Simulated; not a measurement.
# Reflectivity of Nb

Nb (space group Fm3̄m, No. 225), with a = 4.230 Å. The program computed the response with LDA, for independent particles, on a mesh of 16 × 16 × 16 k-points. The carriers enter as a Drude term with a damping of 0.05 eV, which is set by hand.

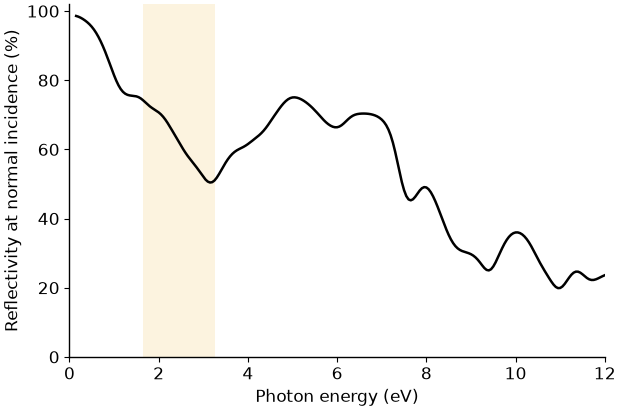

At 0.5 eV the metal reflects 95 % of the light. Within the visible range (shaded) the value runs between 50 and 74 %. Reflectivity falls under one half at 7.5 eV. The carriers alone would have a plasma energy of 7.9 eV; transitions between bands shape the curve as well.

Local fields are left out. Nb normally takes another structure (Im3̄m).

The underlying crystal structure is not the ambient form of Nb, or its cell was measured under non-ambient conditions.

Run time: 9.1 s on 2 threads of Arm Neoverse V2, shared host (SCF and optical response, LDA, Nb, 1 atom, k-mesh 12×12×12, cutoff 420 eV, dense mesh 16×16×16).
